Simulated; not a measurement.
**Ta_Li (+4) in a 64-atom cell of LiTaF6 (R-3)**

One charge state (+4) of a antisite in LiTaF6 (R-3), run in a cell of 64 host atoms with 1 Li taken out and 1 Ta put in.

Method: plane-wave PAW DFT, PBEsol; relaxation and single points of a defect supercell at fixed charge in a uniform background.

## 1. Starting point

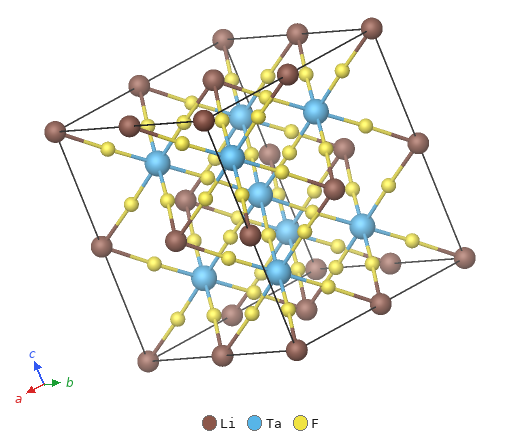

Start, viewed slightly off an axis; lithium brown, tantalum blue, fluorine yellow. Bonds to atoms that aren't drawn are left out. Some periodic images of atoms are drawn too.

The cell holds 64 atoms: 7 Li, 9 Ta and 48 F. Its edges and angles: a = 11.134 Å, b = 11.134 Å, c = 11.134 Å, α = 60.0°, β = 60.0°, γ = 60.0°. It derives from LiTaF6 (space group R-3). Nearest the centre at fractional (0.250, 0.750, 0.750): Ta25 at 0.00 Å, F29 at 2.03 Å, F30 at 2.03 Å, F27 at 2.03 Å, F31 at 2.03 Å, F32 at 2.03 Å, F28 at 2.03 Å, Ta2 at 3.94 Å. The cell carries charge +4.

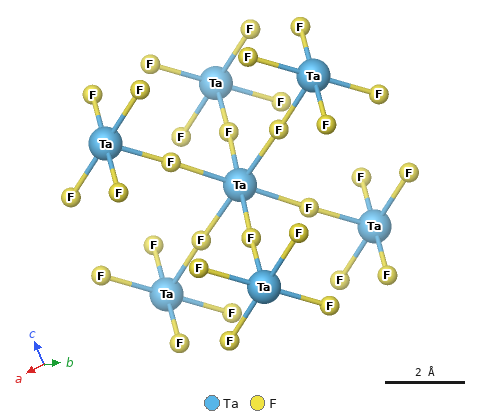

The atoms within 5 Å of the centre.

Coordinates:

```xyz
64
Lattice="5.5634 3.2120 9.0934 -5.5634 3.2120 9.0934 0.0000 -6.4240 9.0934" Properties=species:S:1:pos:R:3 pbc="T T T"
Li    0.0000    0.0000    6.8200
Ta    0.0000    0.0000    0.0000
F     1.4170   -0.8578    7.9924
F    -1.4514   -0.7983    7.9924
F     0.0343    1.6561    7.9924
F    -1.4170    0.8578    5.6477
F     1.4514    0.7983    5.6477
F    -0.0343   -1.6561    5.6477
Li    0.0000   -3.2120   11.3667
Ta    0.0000   -3.2120    4.5467
F     1.4170   -4.0698   12.5391
F    -1.4514   -4.0103   12.5391
F     0.0343   -1.5559   12.5391
F    -1.4170   -2.3542   10.1944
F     1.4514   -2.4137   10.1944
F    -0.0343   -4.8681   10.1944
Li   -2.7817    1.6060   11.3667
Ta   -2.7817    1.6060    4.5467
F    -1.3646    0.7482   12.5391
F    -4.2331    0.8077   12.5391
F    -2.7474    3.2621   12.5391
F    -4.1987    2.4638   10.1944
F    -1.3303    2.4043   10.1944
F    -2.8160   -0.0501   10.1944
Ta   -2.7817   -1.6060   15.9134
Ta   -2.7817   -1.6060    9.0934
F    -1.3646   -2.4638   17.0858
F    -4.2331   -2.4043   17.0858
F    -2.7474    0.0501   17.0858
F    -4.1987   -0.7482   14.7411
F    -1.3303   -0.8077   14.7411
F    -2.8160   -3.2621   14.7411
Li    2.7817    1.6060   11.3667
Ta    2.7817    1.6060    4.5467
F     4.1987    0.7482   12.5391
F     1.3303    0.8077   12.5391
F     2.8160    3.2621   12.5391
F     1.3646    2.4638   10.1944
F     4.2331    2.4043   10.1944
F     2.7474   -0.0501   10.1944
Li    2.7817   -1.6060   15.9134
Ta    2.7817   -1.6060    9.0934
F     4.1987   -2.4638   17.0858
F     1.3303   -2.4043   17.0858
F     2.8160    0.0501   17.0858
F     1.3646   -0.7482   14.7411
F     4.2331   -0.8077   14.7411
F     2.7474   -3.2621   14.7411
Li    0.0000    3.2120   15.9134
Ta    0.0000    3.2120    9.0934
F     1.4170    2.3542   17.0858
F    -1.4514    2.4137   17.0858
F     0.0343    4.8681   17.0858
F    -1.4170    4.0698   14.7411
F     1.4514    4.0103   14.7411
F    -0.0343    1.5559   14.7411
Li    0.0000    0.0000   20.4601
Ta    0.0000    0.0000   13.6401
F     1.4170   -0.8578   21.6325
F    -1.4514   -0.7983   21.6325
F     0.0343    1.6561   21.6325
F    -1.4170    0.8578   19.2878
F     1.4514    0.7983   19.2878
F    -0.0343   -1.6561   19.2878
```

Screening for the image-charge correction: ε∞ = 2.05, ε0 = 6.02, from a response run on this crystal (DFPT, PBEsol) at that run's own cell.

The cell's shortest repeat is 11.1 Å.

## 2. Geometry, PBEsol

Random displacements of about 0.05 Å break the site symmetry at the start, so that the relaxation can reach a distorted minimum if there is one. Forces are taken at one point at (¼, ¼, ¼). The cell holds 4 electrons fewer than the neutral one, with a uniform background that keeps it neutral on the whole.

A first try with fixed occupations did not converge (60 cycles in all, 44 s). This run has a Fermi–Dirac width of 0.01 eV.

Contents of qp4.relax_smeared/input.yaml:

```yaml
crystal:
  lattice:
    - [2.78168827, 1.60600849, 4.54669974]
    - [-2.78168827, 1.60600849, 4.54669974]
    - [0.0, -3.21201693, 4.54669976]
  atoms:
    - { symbol: Li, position: [0.5, 0.5, 0.5] }
    - { symbol: Ta, position: [0.0, 0.0, 0.0] }
    - { symbol: F, position: [0.75164152, 0.24222291, 0.76398235] }
    - { symbol: F, position: [0.24222291, 0.76398235, 0.75164152] }
    - { symbol: F, position: [0.76398235, 0.75164152, 0.24222291] }
    - { symbol: F, position: [0.24835848, 0.75777709, 0.23601765] }
    - { symbol: F, position: [0.75777709, 0.23601765, 0.24835848] }
    - { symbol: F, position: [0.23601765, 0.24835848, 0.75777709] }
  supercell: [2, 2, 2]
  defects: [{ substitution: { at: 24, symbol: Ta } }]
total_charge: 4
basis:
  ecutwfc: 420
  xc_grid: 2
hamiltonian:
  xc: pbesol
kpoints:
  mp_grid: { grid: [1, 1, 1], shift: [0.25, 0.25, 0.25] }
scf:
  occupations: { method: fermi_dirac, width: 0.01 }
  max_iter: 60
output:
  forces: true
  charged_corrections: { epsilon: 2.05, static_epsilon: 6.02 }
relax:
  f_tol: 0.02
  max_steps: 80
  random_displacement: { amplitude: 0.05, seed: 2263 }
checkpoint:
  write: "../qp4.relax_smeared.run"
  compress: false
  write_wavefunctions: true
  write_every: 100000
```

Run with:

```
> dft run input.yaml --threads 4 --pin off --max-ram 7536MiB --backend cpu --events-out ev --progress --plain --runs-dir out
```

Numbers of over 12 decimals in the logs are rounded to 6 here.

The program printed:

```text
[... repeated set-up lines and file paths are left out, and long positions are rounded to six places ...]
Engine: dft, aarch64-unknown-linux-gnu
Pseudopotentials: kind: paw
Pseudopotential: Li, paw, valence charge 3, recommended cutoff 420 eV (normal), Li.paw
Pseudopotential: Ta, paw, valence charge 13, recommended cutoff 420 eV (normal), Ta.paw
Pseudopotential: F, paw, valence charge 7, recommended cutoff 420 eV (normal), F.paw
Functional definition: PBEsol
  exchange = pbesol_x
  correlation = pbesol_c
Crystal: 64 atoms, lattice volume = 974.976 Å³
Basis set: ecut = 420 eV, 19063 PW (Γ), exchange–correlation on 150×150×150 points (8 copies of the dense FFT grid, shifted against one another)
Bands: 299, of which v1, the nominal top of the filled ones, is band 235 counted from 1 (234 counted from 0)
Symmetry: 1 space group operations
k-points: 1
Non-local potential: Li, projectors of the file, l = 0: 3, l = 1: 2, l = 2: 1
Non-local potential: Ta, projectors of the file, l = 0: 3, l = 1: 2, l = 2: 2, l = 3: 1
Non-local potential: F, projectors of the file, l = 0: 2, l = 1: 2, l = 2: 1
PAW form: soft (Blöchl's): semilocal exchange-correlation on the pseudo side does not see the compensation charge
PAW frozen core: Ta, regenerated for the run's functional, and the local potential with it (the file was generated under x = pbe(κ = 0.804, μ = 0.219515), c = pbe(β = 0.066725))
PAW frozen core: F, regenerated for the run's functional, and the local potential with it (the file was generated under x = pbe(κ = 0.804, μ = 0.219515), c = pbe(β = 0.066725))
PAW one-centre angular grid: Li, 110 points (default); XC on 64 Gauss nodes
PAW one-centre angular grid: Ta, 590 points (default); XC on 64 Gauss nodes
PAW one-centre angular grid: F, 110 points (default); XC on 64 Gauss nodes
Initial density: superposition of atomic densities (neutral atoms scaled as one to the charged cell's electrons: chi_scale 0, normalization atom), corrected by the library's trained network
Initial wavefunctions: pseudopotential atomic-orbital guess
Functional: x = pbesol(κ = 0.804, μ = 0.123457), c = pbesol(β = 0.046)
SCF iter   1: F=—  HF=-128182.859692 eV  |F-HF|=—  |Δ(HF+E_count)|=         —  Δρ=2.26e-2  dr2=1.51e1  ethr=1.77e-3  ⟨swp⟩=6.0  Hψ=1007  notcnv=0  defer=37
preconditioner: auto → Resta (q_TF=auto, 2.416 Å⁻¹)  ε∞=3.4  [insulator: Δε(μ)=3.978 eV  Ē_g=15.193 eV  σ=0.010 eV  W_gap=1.00  n_scr=258 (ndim 8)  ℏωp=23.3 eV  f_vac=0.279  D(μ)=0.00/eV (n_scr^D=0)  ε∞_Penn≈3.4]
SCF iter   2: F=—  HF=-128178.523012 eV  |F-HF|=—  |Δ(HF+E_count)|=    4.34e0  Δρ=1.01e-2  dr2=2.82e0  ethr=1.77e-3  ⟨swp⟩=3.0  Hψ=573  notcnv=0  defer=59
SCF iter   3: F=—  HF=-128182.130463 eV  |F-HF|=—  |Δ(HF+E_count)|=    3.61e0  Δρ=1.00e-1  dr2=2.28e2  ethr=5.99e-4  ⟨swp⟩=3.0  Hψ=543  notcnv=0  defer=59  recentre
SCF iter   4: F=—  HF=-128178.184935 eV  |F-HF|=—  |Δ(HF+E_count)|=    3.95e0  Δρ=9.29e-3  dr2=1.91e0  ethr=5.99e-4  ⟨swp⟩=3.0  Hψ=501  notcnv=0  defer=57
SCF iter   5: F=—  HF=-128178.004060 eV  |F-HF|=—  |Δ(HF+E_count)|=   1.81e-1  Δρ=7.68e-3  dr2=1.32e0  ethr=4.06e-4  ⟨swp⟩=1.0  Hψ=344  notcnv=0  defer=59
SCF iter   6: F=—  HF=-128177.880175 eV  |F-HF|=—  |Δ(HF+E_count)|=   1.24e-1  Δρ=6.22e-3  dr2=9.12e-1  ethr=2.82e-4  ⟨swp⟩=2.0  Hψ=245  notcnv=0  defer=59
SCF iter   7: F=—  HF=-128177.844356 eV  |F-HF|=—  |Δ(HF+E_count)|=   3.58e-2  Δρ=5.07e-3  dr2=5.35e-1  ethr=1.94e-4  ⟨swp⟩=3.0  Hψ=350  notcnv=0  defer=56
SCF iter   8: F=—  HF=-128177.843795 eV  |F-HF|=—  |Δ(HF+E_count)|=   5.60e-4  Δρ=5.70e-3  dr2=8.07e-1  ethr=1.14e-4  ⟨swp⟩=1.0  Hψ=243  notcnv=0  defer=56
SCF iter   9: F=—  HF=-128177.825701 eV  |F-HF|=—  |Δ(HF+E_count)|=   1.81e-2  Δρ=1.98e-2  dr2=7.52e0  ethr=1.14e-4  ⟨swp⟩=2.0  Hψ=247  notcnv=0  defer=56  recentre
SCF iter  10: F=—  HF=-128177.807717 eV  |F-HF|=—  |Δ(HF+E_count)|=   1.80e-2  Δρ=4.48e-3  dr2=4.82e-1  ethr=1.14e-4  ⟨swp⟩=1.0  Hψ=243  notcnv=0  defer=56
SCF iter  11: F=—  HF=-128177.785182 eV  |F-HF|=—  |Δ(HF+E_count)|=   2.25e-2  Δρ=3.10e-3  dr2=1.87e-1  ethr=1.03e-4  ⟨swp⟩=1.0  Hψ=243  notcnv=0  defer=56
SCF iter  12: F=—  HF=-128178.405530 eV  |F-HF|=—  |Δ(HF+E_count)|=   6.20e-1  Δρ=7.95e-2  dr2=1.56e2  ethr=3.98e-5  ⟨swp⟩=3.0  Hψ=498  notcnv=0  defer=56  recentre
SCF iter  13: F=—  HF=-128178.161685 eV  |F-HF|=—  |Δ(HF+E_count)|=   2.44e-1  Δρ=7.06e-2  dr2=1.20e2  ethr=3.98e-5  ⟨swp⟩=2.0  Hψ=245  notcnv=0  defer=56
SCF iter  14: F=—  HF=-128178.063091 eV  |F-HF|=—  |Δ(HF+E_count)|=   9.86e-2  Δρ=6.36e-2  dr2=1.20e2  ethr=3.98e-5  ⟨swp⟩=1.0  Hψ=243  notcnv=0  defer=56
SCF iter  15: F=—  HF=-128177.807230 eV  |F-HF|=—  |Δ(HF+E_count)|=   2.56e-1  Δρ=4.52e-3  dr2=4.96e-1  ethr=3.98e-5  ⟨swp⟩=4.0  Hψ=405  notcnv=0  defer=56
SCF iter  16: F=—  HF=-128177.816717 eV  |F-HF|=—  |Δ(HF+E_count)|=   9.49e-3  Δρ=3.03e-2  dr2=2.07e1  ethr=3.98e-5  ⟨swp⟩=3.0  Hψ=357  notcnv=0  defer=56  recentre
SCF iter  17: F=—  HF=-128177.949960 eV  |F-HF|=—  |Δ(HF+E_count)|=   1.33e-1  Δρ=5.25e-2  dr2=8.13e1  ethr=3.98e-5  ⟨swp⟩=1.0  Hψ=243  notcnv=0  defer=56
SCF iter  18: F=—  HF=-128177.790995 eV  |F-HF|=—  |Δ(HF+E_count)|=   1.59e-1  Δρ=3.58e-3  dr2=3.08e-1  ethr=3.98e-5  ⟨swp⟩=3.0  Hψ=403  notcnv=0  defer=56
SCF iter  19: F=—  HF=-128177.777347 eV  |F-HF|=—  |Δ(HF+E_count)|=   1.36e-2  Δρ=3.05e-3  dr2=1.98e-1  ethr=3.98e-5  ⟨swp⟩=1.0  Hψ=344  notcnv=0  defer=56
SCF iter  20: F=—  HF=-128177.768161 eV  |F-HF|=—  |Δ(HF+E_count)|=   9.19e-3  Δρ=3.18e-3  dr2=1.46e-1  ethr=3.98e-5  ⟨swp⟩=1.0  Hψ=243  notcnv=0  defer=56
SCF iter  21: F=—  HF=-128177.770438 eV  |F-HF|=—  |Δ(HF+E_count)|=   2.28e-3  Δρ=2.66e-3  dr2=1.39e-1  ethr=3.11e-5  ⟨swp⟩=1.0  Hψ=243  notcnv=0  defer=56
SCF iter  22: F=—  HF=-128177.764149 eV  |F-HF|=—  |Δ(HF+E_count)|=   6.29e-3  Δρ=2.08e-3  dr2=1.01e-1  ethr=2.96e-5  ⟨swp⟩=1.0  Hψ=243  notcnv=0  defer=56
SCF iter  23: F=—  HF=-128177.760409 eV  |F-HF|=—  |Δ(HF+E_count)|=   3.74e-3  Δρ=1.24e-3  dr2=1.15e-2  ethr=2.16e-5  ⟨swp⟩=1.0  Hψ=243  notcnv=0  defer=56
SCF iter  24: F=—  HF=-128177.764723 eV  |F-HF|=—  |Δ(HF+E_count)|=   4.31e-3  Δρ=2.84e-3  dr2=2.12e-1  ethr=2.45e-6  ⟨swp⟩=2.0  Hψ=390  notcnv=0  defer=56  recentre
SCF iter  25: F=—  HF=-128177.762420 eV  |F-HF|=—  |Δ(HF+E_count)|=   2.30e-3  Δρ=2.85e-3  dr2=2.14e-1  ethr=2.45e-6  ⟨swp⟩=2.0  Hψ=248  notcnv=0  defer=56
SCF iter  26: F=—  HF=-128177.766107 eV  |F-HF|=—  |Δ(HF+E_count)|=   3.69e-3  Δρ=8.44e-3  dr2=1.42e0  ethr=2.45e-6  ⟨swp⟩=2.0  Hψ=346  notcnv=0  defer=56  recentre
SCF iter  27: F=—  HF=-128177.760998 eV  |F-HF|=—  |Δ(HF+E_count)|=   5.11e-3  Δρ=1.81e-3  dr2=8.09e-2  ethr=2.45e-6  ⟨swp⟩=2.0  Hψ=388  notcnv=0  defer=56
[...]
SCF iter  36: F=—  HF=-128177.759469 eV  |F-HF|=—  |Δ(HF+E_count)|=   1.24e-4  Δρ=6.75e-4  dr2=8.46e-3  ethr=2.45e-6  ⟨swp⟩=1.0  Hψ=243  notcnv=0  defer=56
SCF iter  37: F=—  HF=-128177.760601 eV  |F-HF|=—  |Δ(HF+E_count)|=   1.13e-3  Δρ=1.39e-4  dr2=1.09e-4  ethr=1.80e-6  ⟨swp⟩=1.0  Hψ=243  notcnv=0  defer=56
SCF iter  38: F=—  HF=-128177.760618 eV  |F-HF|=—  |Δ(HF+E_count)|=   1.70e-5  Δρ=3.27e-4  dr2=2.17e-3  ethr=2.32e-8  ⟨swp⟩=2.0  Hψ=387  notcnv=0  defer=56
SCF iter  39: F=—  HF=-128177.760623 eV  |F-HF|=—  |Δ(HF+E_count)|=   5.31e-6  Δρ=3.33e-4  dr2=1.63e-3  ethr=2.32e-8  ⟨swp⟩=1.0  Hψ=243  notcnv=0  defer=56
SCF iter  40: F=—  HF=-128177.760602 eV  |F-HF|=—  |Δ(HF+E_count)|=   2.15e-5  Δρ=1.58e-4  dr2=4.76e-4  ethr=2.32e-8  ⟨swp⟩=1.0  Hψ=243  notcnv=0  defer=56
SCF iter  41: F=-128177.760589 eV  HF=-128177.760596 eV  |F-HF|=7.54e-6  |Δ(HF+E_count)|=   5.52e-6  Δρ=2.62e-5  dr2=8.47e-6  ethr=2.13e-9  ⟨swp⟩=2.0  Hψ=774  notcnv=0
SCF 1 converged in 41 iterations: F = -128177.760589 eV  dr2 = 8.47e-6
  greatest PAW one-centre occupation: 1.000 electrons in one spin orbital (limit 2), on the Ta atom at site 25 (counted from 0), in its partial waves of l = 0
relax step   1: F+E_penalty+E_count = -128177.76058891 eV  Δ(F+E_penalty+E_count) = +0.000e0 eV  max|allowed force component| = 8.749e0 eV/Å  Δτ_max = 0.0000 Å  (41 SCF iters, dr2 threshold 1.00e-5 eV, accepted)
[... the SCF cycles and remarks between the steps are left out from here to the last step ...]
relax step   2: F+E_penalty+E_count = -128184.30075554 eV  Δ(F+E_penalty+E_count) = -6.540e0 eV  max|allowed force component| = 3.122e0 eV/Å  Δτ_max = 0.1282 Å  (7 SCF iters, dr2 threshold 1.00e-4 eV, accepted)
relax step   3: F+E_penalty+E_count = -128185.77760647 eV  Δ(F+E_penalty+E_count) = -1.477e0 eV  max|allowed force component| = 1.065e0 eV/Å  Δτ_max = 0.2000 Å  (8 SCF iters, dr2 threshold 1.00e-4 eV, accepted)
relax step   4: F+E_penalty+E_count = -128186.05574485 eV  Δ(F+E_penalty+E_count) = -2.781e-1 eV  max|allowed force component| = 1.830e-1 eV/Å  Δτ_max = 0.2000 Å  (6 SCF iters, dr2 threshold 1.00e-4 eV, accepted)
relax step   5: F+E_penalty+E_count = -128186.13114989 eV  Δ(F+E_penalty+E_count) = -7.541e-2 eV  max|allowed force component| = 7.166e-2 eV/Å  Δτ_max = 0.1200 Å  (7 SCF iters, dr2 threshold 2.09e-6 eV, accepted)
relax step   6: F+E_penalty+E_count = -128186.21528418 eV  Δ(F+E_penalty+E_count) = -8.413e-2 eV  max|allowed force component| = 2.541e-1 eV/Å  Δτ_max = 0.1953 Å  (10 SCF iters, accepted)
relax step   7: F+E_penalty+E_count = -128186.22710833 eV  Δ(F+E_penalty+E_count) = -1.182e-2 eV  max|allowed force component| = 2.836e-1 eV/Å  Δτ_max = 0.1215 Å  (7 SCF iters, dr2 threshold 9.90e-6 eV, accepted)
relax step   8: F+E_penalty+E_count = -128186.25809885 eV  Δ(F+E_penalty+E_count) = -3.099e-2 eV  max|allowed force component| = 1.631e-2 eV/Å  Δτ_max = 0.0695 Å  (5 SCF iters, dr2 threshold 8.04e-5 eV, accepted)
iter 1 solved again at ethr=3.78e-9 eV; its pass at ethr=3.10e-3 eV (dr2=1.78e-5 eV) is discarded
SCF iter   1: F=—  HF=-128186.258337 eV  |F-HF|=—  |Δ(HF+E_count)|=         —  Δρ=4.53e-5  dr2=1.78e-5  ethr=3.78e-9  ⟨swp⟩=1.0  Hψ=830  notcnv=0  defer=55
SCF iter   2: F=—  HF=-128186.258104 eV  |F-HF|=—  |Δ(HF+E_count)|=   2.33e-4  Δρ=1.90e-5  dr2=5.37e-6  ethr=3.78e-9  ⟨swp⟩=2.0  Hψ=458  notcnv=0  defer=55
SCF iter   3: F=—  HF=-128186.258105 eV  |F-HF|=—  |Δ(HF+E_count)|=   9.24e-7  Δρ=1.09e-5  dr2=2.40e-6  ethr=1.14e-9  ⟨swp⟩=2.0  Hψ=364  notcnv=0  defer=55
SCF iter   4: F=—  HF=-128186.258106 eV  |F-HF|=—  |Δ(HF+E_count)|=   7.95e-7  Δρ=3.76e-6  dr2=1.12e-7  ethr=5.10e-10  ⟨swp⟩=2.0  Hψ=470  notcnv=0  defer=55
SCF iter   5: F=-128186.258106 eV  HF=-128186.258106 eV  |F-HF|=1.11e-8  |Δ(HF+E_count)|=  9.75e-10  Δρ=2.17e-6  dr2=3.48e-8  ethr=2.13e-11  ⟨swp⟩=4.0  Hψ=826  notcnv=0
SCF 9 converged in 5 iterations: F = -128186.258106 eV  dr2 = 3.48e-8
relax step   9: F+E_penalty+E_count = -128186.25810614 eV  Δ(F+E_penalty+E_count) = -7.285e-6 eV  max|allowed force component| = 1.665e-2 eV/Å  Δτ_max = 0.0000 Å  (5 SCF iters, accepted)
NSCF: frozen V_eff on 1 k-points
the band table was solved once a step of the walk had ended and its energy, with any forces and stress, was formed, with the checks that follow a solve (1158 applications of the Hamiltonian). They found nothing against the state; [...]
SCF converged after 5 iterations
Free energy (F): -128186.258106 eV
Harris-Foulkes:  -128186.258106 eV  (|F-HF|=1.11e-8)
Internal energy: -128186.258106 eV  (E = F + TS)
E sigma→0 (E₀):  -128186.258106 eV
Fermi energy:    1.967488 eV
--- Per-component energies (eV) ---
  E_band       = -6255.544072
  E_kinetic    = 13211.626082
  E_local      = -48441.702235  (includes V_loc(G=0)·N_el)
  E_nonlocal   = 3451.921542
  E_hartree    = 18247.069344
  E_xc         = -5730.708267
  E_vxc        = -6703.122907  (∫ρ·V_xc dr)
  E_paw        = -83878.229944  (= ΣΔE_a)
  E_vpaw       = -4268.505037  (= ΣTr[D̂ρ^β])
  E_aug_tail   = 0.099454  (compensation charges beyond the density's cutoff)
  E_ewald      = -25050.294148
  E_core_change = 3.960065  (= ΣΔE_core)
  E_smearing   = -0.000000  (= −TS)
  E_closure    = 0.000000  (closes the sum)
  E_deformation_potential = 40.686009  (in the stress; not in F)
  Σ components = -128186.258106   (vs F -128186.258106, Δ=0.00e0)
--- Forces (eV/Å), atoms counted from 1 ---
  atom   1  Li     0.00182074    -0.00199643    -0.00133324
  atom   2  Ta    -0.00872321     0.00311918     0.01118161
  [... 22 atoms left out ...]
  atom  25  Ta     0.00313141     0.00386201    -0.00012996
  [... 1 atom left out ...]
  atom  27  F     -0.00824590    -0.00090118    -0.00417801
  atom  28  F     -0.00162181     0.00269566    -0.00444093
  atom  29  F     -0.00103361    -0.00611608    -0.00555341
  atom  30  F      0.01664615    -0.00306605     0.00678254
  atom  31  F     -0.00419321    -0.00701465     0.00658790
  atom  32  F     -0.00688343     0.00208759    -0.00209493
  [... 9 atoms left out ...]
  atom  42  Ta    -0.00197297     0.00951843     0.00660162
  [... 7 atoms left out ...]
  atom  50  Ta     0.00579057    -0.00291254     0.00737399
  [... 14 atoms left out ...]
  max |Σ_I F_I| component: 6.19e-5 eV/Å
--- Charged-cell corrections in eV (Makov–Payne, q = +4.000 e, ε = 6.020) ---
  F (periodic)     = -128186.258106  (uncorrected; the corrections below are reported, never added to it)
  E_corr1          = +5.573828  (monopole, q²α_M/2εL)
  F Makov-Payne    = -128180.684278  (F + E_corr1; no measured alignment; for a localised charge, not one spread in a band: unchecked)
  no potential alignment in this run, which stands beside a crystal: run the host's input off dft write-host-input, and read the two finished runs by dft place-levels (neither reads a slab, a wire or a sheet, whose cell leaves a vacuum)
--- Band table (eV) ---
  k-point 0: bands = ["-68.8162", "-67.0782", "-67.0780", "-67.0779", [... 291 left out ...] "11.8407", "11.8810", "11.8869", "12.1736"]
--- Relaxed structure (9 steps of the walk, 9 accepted, 0 SCFs on fresh bases) ---
  F+E_penalty+E_count = -128186.25810614 eV   max|allowed force component| = 1.665e-2 eV/Å
  atoms:
    - { symbol: Li, position: [0.250057, 0.250349, 0.250322] }
    - { symbol: Ta, position: [-0.012214, 0.005019, 0.018219] }
    [... 22 atoms left out ...]
    - { symbol: Ta, position: [0.250115, 0.749993, 0.749832] }
    [... 1 atom left out ...]
    - { symbol: F, position: [0.343457, 0.630169, 0.896795] }
    - { symbol: F, position: [0.134017, 0.897405, 0.842335] }
    - { symbol: F, position: [0.399344, 0.840372, 0.630874] }
    - { symbol: F, position: [0.156941, 0.870249, 0.602917] }
    - { symbol: F, position: [0.366687, 0.602492, 0.657359] }
    - { symbol: F, position: [0.101830, 0.658651, 0.869619] }
    [... 9 atoms left out ...]
    - { symbol: Ta, position: [0.505078, 0.017831, 0.488855] }
    [... 7 atoms left out ...]
    - { symbol: Ta, position: [0.517899, 0.488544, 0.005170] }
    [... 14 atoms left out ...]
```

The job ended after 2.2 min (4 threads of Arm Neoverse V2, shared host; peak memory 1.9 GiB).

[end of part 1 of 2]

[Logs are printed without paths, hosts, clocks, repeated set-up lines and the standing remarks that a program may print on its own settings, such as how far it seeks lower states.]

[Hosts, paths, dates, database ids (printed as entryN), source tags and the programs' standing remarks are cut or masked in the printed files.]

[A defect's name tells the site on which it was built; relaxed atoms can leave that site.]

[For some hosts the program warned that the k-mesh of the response run may be too coarse for force constants and the static dielectric constant; such warnings are not shown here.]
